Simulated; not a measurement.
# In: electron–phonon coupling and the meshes behind it

In in the tetragonal space group I4/mmm; a = 3.291 Å and c = 5.086 Å. Computed with PBE. λ is the coupling constant of electrons and phonons, and the mesh of the coupling is the one on which the scattering of electrons was summed.

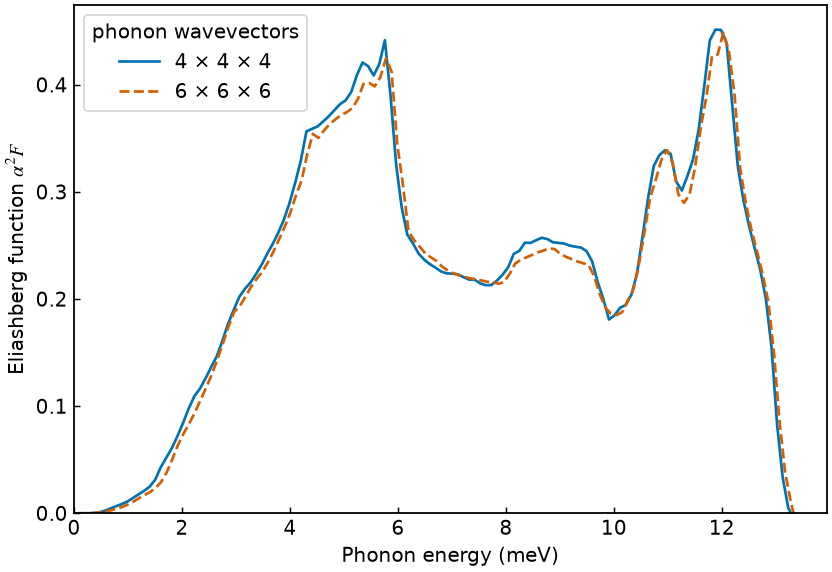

| phonon wavevectors | k-points | mesh of the coupling | λ | mean resistivity at 300 K (μΩ cm) |
| --- | --- | --- | --- | --- |
| 4 × 4 × 4 | 12 × 12 × 12 | 20 × 20 × 20 | 1.002 | 10.0 |
| 6 × 6 × 6 | 24 × 24 × 24 | 32 × 32 × 32 | 0.967 | 9.53 |

From the coarser to the finer set of meshes λ goes from 1.002 to 0.967, a change of 3.5 %. The meshes of electrons and phonons grow together, so the change belongs to both. How far the last value still is from that of endlessly fine meshes can't be read off these runs.

Wall times of the underlying runs (DFPT phonons and electron-phonon coupling, PBE, In, 1 atom, cutoff 420 eV), all on 1 × NVIDIA GB200 (shared by up to 2 runs) with 16 threads of Arm Neoverse V2, shared host:

| k-mesh | q-mesh | dense mesh | wall time |
| --- | --- | --- | --- |
| 12×12×12 | 4×4×4 | 20×20×20 | 51 s |
| 24×24×24 | 6×6×6 | 32×32×32 | 5.3 min |
